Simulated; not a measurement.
# How the atoms of GaSe vibrate

GaSe, trigonal, space group R3m (No. 160). The arrows show how the atoms move in two of the vibrations at the zone centre; half a period later all arrows turn round. Modes computed with r²SCAN+rvv10 from the forces in 1 × 1 × 1 supercells with displaced atoms (a plane-wave cutoff of 500 eV and 9 × 9 × 9 k-points for the unit cell), at the computed lattice constants.

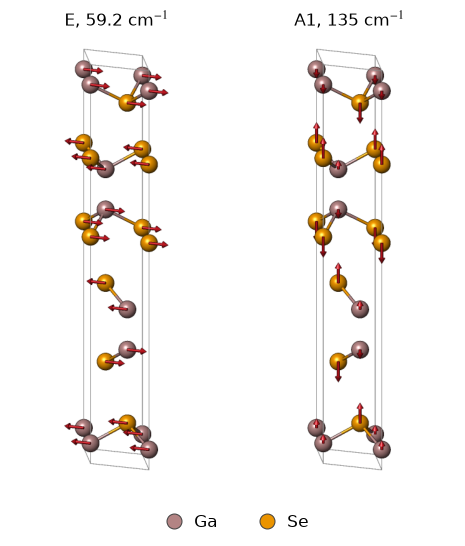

- The E mode at 59.2 cm⁻¹ is twofold, so the motion can also point elsewhere; in it Se has 52 % of the kinetic energy.
- The A1 mode at 135 cm⁻¹: Se has 85 % of the kinetic energy.

Measured cost: 9.2 min on 4 threads of Arm Neoverse V1, shared host (finite-displacement phonons, r2SCAN+rVV10, GaSe, 4 atoms, k-mesh 9×9×9, cutoff 500 eV, supercell 1×1×1).
